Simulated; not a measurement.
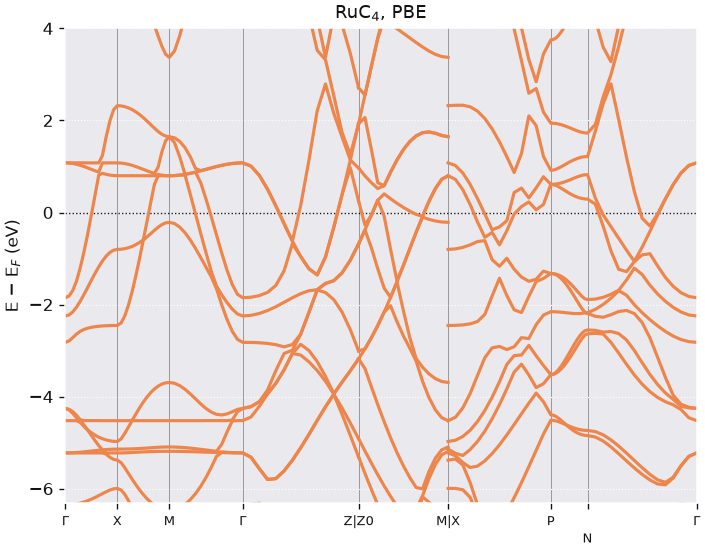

What does this figure show?

Band structure of RuC4, space group I4/mmm, 5 atoms in the cell. Method: DFT PBE, scalar-relativistic, plane waves, PAW, no spin polarisation, 16×16×16 k mesh, 420 eV cutoff. Energies are counted from the Fermi level.

A metal: 4 bands cross the Fermi level along this path. Bands cross the Fermi level on Γ–X, X–M, M–Γ, Γ–Z, Z0–M, X–P and N–Γ, and not on P–N. At N the nearest levels lie 1.89 eV below and 0.29 eV above the Fermi level.

The structure is an invented one, so it need not be a known or stable phase.

Cost: the PBE single point behind this (5 atoms in its input) took 4.7 min (wall time) on one thread of Intel Xeon at 2.5 GHz (Skylake/Cascade Lake), with a peak memory of 0.89 GiB. The host was shared, and the program was a development build.
